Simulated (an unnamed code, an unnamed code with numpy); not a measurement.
## SiO2: Seebeck coefficient, 300 K against p-type doping, fitted and tested on a withheld row

System: SiO2, 2 Si and 4 O in the cell, space group I-42d. Cell as run: a = 5.085, b = 5.085, c = 5.085 Å, angles 121.3, 121.3, 87.7°, 6 atoms. From the study “Carriers in SiO2”.

Method: DFT PBEsol, scalar-relativistic, plane waves, PAW; PAW set soft_1 (unnamed code). Settings shared by all rows: cutoff 600 eV. Semilocal functionals usually give gaps that are too small, and light masses that are too light along with them.

Boltzmann transport in rigid bands with a constant relaxation time, without phonon drag. Mean of the diagonal.

Results; the value marked ? is withheld:

| p-type doping (cm⁻³) | Seebeck coefficient, 300 K (μV/K) |
| --- | --- |
| 1.000e17 | 936.1 |
| 1.000e18 | 737.7 |
| 3.000e18 | 643.1 |
| 1.000e19 | ? |
| 3.000e19 | 445.4 |
| 1.000e20 | 343.4 |
| 3.000e20 | 253.8 |
| 1.000e21 | 166.4 |

What Seebeck coefficient, 300 K should the row at p-type doping = 1.000e19 cm⁻³ hold? Fit a suitable law to the other rows.

**Law.** For a non-degenerate semiconductor the Seebeck coefficient moves by (k/e) ln 10 = 198 μV/K for each decade of carriers, a straight line in log10 n. Only rows with |S| over 200 μV/K (a picked bound, near the onset of degeneracy) and past any maximum of |S| are used. In symbols, S = c0 + c1 log10 n, with Seebeck coefficient, 300 K in μV/K.

**Fit.** Least squares on 6 rows: the means are 18.9052 for log10 n and 559.917 for the value; the sums about the means are Sxx = 8.62863 and Sxy = -1696.93. So c1 = Sxy/Sxx = -196.663 and c0 = 559.917 − c1 × 18.9052 = 4277.86.

| p-type doping (cm⁻³) | log10 n | computed | fit | computed − fit |
| --- | --- | --- | --- | --- |
| 1.000e17 | 17 | 936.1 | 934.59 | 1.51 |
| 1.000e18 | 18 | 737.7 | 737.93 | -0.23 |
| 3.000e18 | 18.477 | 643.1 | 644.12 | -1.02 |
| 3.000e19 | 19.477 | 445.4 | 447.45 | -2.05 |
| 1.000e20 | 20 | 343.4 | 344.60 | -1.20 |
| 3.000e20 | 20.477 | 253.8 | 250.79 | 3.01 |

The slope is -197 μV/K a decade, 99 % of the non-degenerate 198.

**Prediction.** At p-type doping = 1.000e19 cm⁻³, log10 n = 19, so the law predicts 541.26 μV/K. The computed value is 539.5 μV/K, 1.76 below the prediction (0.3 % of it). The row lies between fitted rows, so this is an interpolation. The miss is about equal to the rms residual of the fit, 1.74.

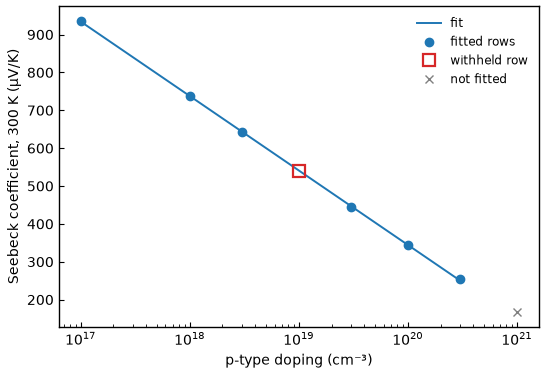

The rows, the fitted law and the withheld row.

Measured cost of this study's runs, whether or not they are used above (unnamed code, PBEsol, SiO2, 6 atoms, k-mesh 6×6×6, cutoff 600 eV), all on 8 threads of Arm Neoverse V2, shared host:

| run | dense mesh | runs | wall time |
| --- | --- | --- | --- |
| SCF | – | 1 | 1.2 s |
| cell relaxation | – | 2 | 5.7 to 9.5 s each |
| SCF, dense-mesh levels and bands, from a saved state | 12×12×12 | 1 | 8.7 s |
| SCF and states at listed k-points, from a saved state | – | 1 | 5.7 s |

Each time is that of one step. Some steps read the files of earlier runs, which need not all be listed here.

[Hosts, paths, dates, database ids (printed as entryN), source tags and the programs' standing remarks are cut or masked in the printed files.]
